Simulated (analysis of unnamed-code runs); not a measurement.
# Formation energy of H_i in SrAl₂S₄

An H interstitial, placed behind an S atom, on its antibonding side (H_i) in SrAl₂S₄ (Cccm), in a supercell of 56 atoms. The energies are PBEsol results of Quantum ESPRESSO. Formation energies are given with chemical potentials of the pure elements. The solid line is the lowest formation energy, dotted lines continue each charge state, and the slope is the charge.

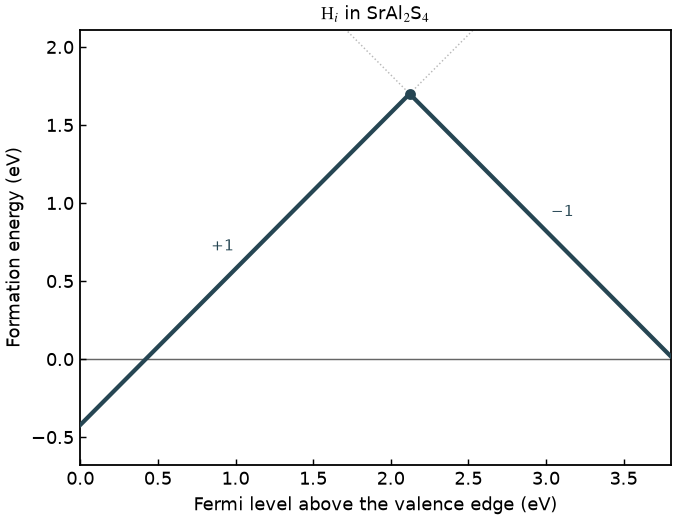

From the valence edge to the conduction edge the lowest charge state goes +1 → −1. The transition level is ε(+1/−1) = 2.12 eV above the valence edge. 0 is never the lowest state: the defect goes from +1 straight to −1, which is called negative-U behaviour. The formation energy is negative below about 0.4 eV; the crystal would take up the defect until the Fermi level leaves that range.

| charge state | formation energy at the valence edge (eV) | at the conduction edge (eV) |
| --- | --- | --- |
| +1 | −0.42 | 3.38 |
| 0 | 2.55 | 2.55 |
| −1 | 3.82 | 0.02 |

Charge states from +1 to −1 were run. Only this site was run; in some charge states another one may be lower. The corrections for finite cell size reach 0.23 eV. PBEsol gives a gap of 3.80 eV, probably less than the measured one, and it can misplace deep levels by an eV or more. H is taken from the pure element. If one of its compounds is more stable under these conditions, the defect costs more, by the same amount in every charge state. The host's structure is taken as given; whether SrAl₂S₄ has it at room conditions isn't tested.

Values given without a source come from calculations.

Wall times in the study that this comes from, which may hold more runs than are used here (Sr8Al16HS32, 57 atoms), on shared hosts:

| program | run | level | charge | k-mesh | cutoff | hardware | wall time |
| --- | --- | --- | --- | --- | --- | --- | --- |
| unnamed code | relaxation of atoms | PBEsol, spin-polarised | 0 | 1×1×1 | 420 eV | 2 threads of AMD EPYC 7R43 (Zen 3) | 5.7 min |
| unnamed code | relaxation of atoms | PBEsol | -1 | 1×1×1 | 420 eV | 2 threads of AMD EPYC 7R43 (Zen 3) | 7.4 min |
| unnamed code | relaxation of atoms | PBEsol | +1 | 1×1×1 | 420 eV | 2 threads of AMD EPYC 7R43 (Zen 3) | 5.9 min |
